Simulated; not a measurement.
**Run report: TiCl₃F (charge +3), single-point calculation**

- system: TiCl₃F, charge +3, multiplicity 2
- method: UKS PBE-QIDH/def2-mTZVPP

Some settings of this run were made unusual or wrong on purpose. The geometry comes from this level: PBE0-D4/def2-TZVP.

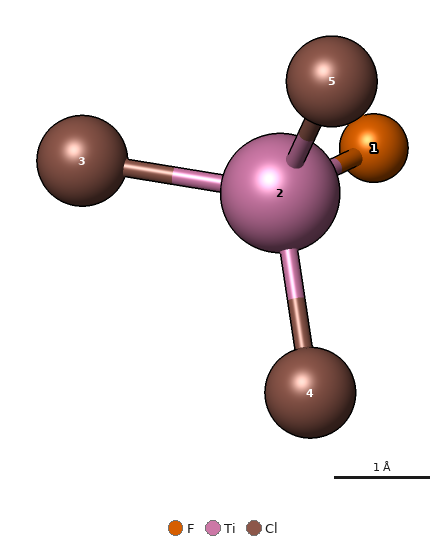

Fig. 1: The input geometry (ball-and-stick view, seen at a tilt; atoms are numbered from 1 in the order of the input). Sticks mark near contacts. Bond lengths as drawn: Cl–Ti 2.17 Å and F–Ti 1.73 Å.

Input
```yaml
crystal:
  periodic: [false, false, false]
  atoms:
    - {symbol: F, position_ang: [-0.998290, 0.046362, 1.499040]}
    - {symbol: Ti, position_ang: [-0.036336, -0.011938, 0.060965]}
    - {symbol: Cl, position_ang: [1.539034, -1.476630, 0.312313]}
    - {symbol: Cl, position_ang: [-1.288294, -0.570034, -1.615766]}
    - {symbol: Cl, position_ang: [0.833786, 1.938541, -0.297952]}
basis:
  gaussian: {orbitals: def2-mTZVPP}
total_charge: 3
magnetization: {spin_polarized: true, initial_magnetization: 1}
hamiltonian: {xc: {name: PBE-QIDH}}
accuracy: high
```

Hardware: 4 threads of Intel Xeon @ 2.60GHz, 23 GiB of memory available, shared host.

Run as:
```bash
dft run in.yaml --threads 4 --pin off --events-out ev --progress --plain --max-ram 10444MiB
```

The program's output
```
Functional definition: PBE-QIDH
  name "PBE-QIDH"
  cite "Brémond, Sancho-García, Pérez-Jiménez & Adamo, J. Chem. Phys. 141, 031101 (2014) doi:10.1063/1.4890314"
  cite "Perdew, Burke & Ernzerhof, Phys. Rev. Lett. 77, 3865 (1996) doi:10.1103/PhysRevLett.77.3865"
  parameter a = 3^(-1/3)
  parameter c = 1/3
  exchange = (1 - a)*pbe_x + a*exact_x
  correlation = (1 - c)*pbe_c + c*(mp2_os + mp2_ss)
2507 factors; integrals over basis functions are off by at most 3.9e-9 eV
mean field evaluation 1: about -63297.7687 eV, gradient 6.2e1 eV
mean field evaluation 2: about -63297.8338 eV, gradient 6.2e1 eV
mean field evaluation 4: about -63307.8388 eV, gradient 2.2e1 eV
mean field evaluation 8: about -63311.4724 eV, gradient 2.8e0 eV
mean field evaluation 16: about -63313.0074 eV, gradient 7.6e0 eV
mean field evaluation 32: about -63314.6047 eV, gradient 2.6e-8 eV
mean field evaluation 64: about -63314.6047 eV, gradient 1.3e-3 eV
mean field evaluation 96: about -63314.6047 eV, gradient 1.0e-7 eV
mean field evaluation 128: about -63314.6031 eV, gradient 3.9e-2 eV
mean field evaluation 160: about -63314.6046 eV, gradient 2.8e-2 eV
mean field -63314.60472250 eV, -2326.7688073716 hartree, gradient 2.6e-8 eV, S^2 1.769299; 10 other end points of the search recorded, 0 dependent functions left out
21 core orbitals not correlated: weight in the atoms' cores, before any rotation towards them, 1.000 or more for the frozen orbitals, at most 0.000 for the correlated occupied ones
reference -63314.60472393 eV, -2326.7688074239 hartree; 19, 18 occupied and 98, 99 virtual orbitals, 2507 factors
second order -29.99484027 eV of doubles, -0.00000000 eV of singles
Total energy: -63324.60300402 eV, -2327.1362374401 hartree
```

Outcome

```json
{"quantity": "outcome", "value": "converged"}
{"quantity": "total energy", "value": "−63324.6030 eV"}
{"quantity": "mean-field energy", "value": "−63314.6047 eV"}
{"quantity": "⟨S²⟩", "value": "1.769"}
{"quantity": "SCF solution under orbital rotations", "value": "stable"}
{"quantity": "wall time", "value": "56 s (CPU time 3.6 min)"}
{"quantity": "peak memory", "value": "1.1 GiB"}
```

A setting was made wrong on purpose: charge. The program still converged, but the numbers can't be taken as results for the intended system. ⟨S²⟩ is 1.77 against 0.75 for a pure state: the solution is spin-contaminated.
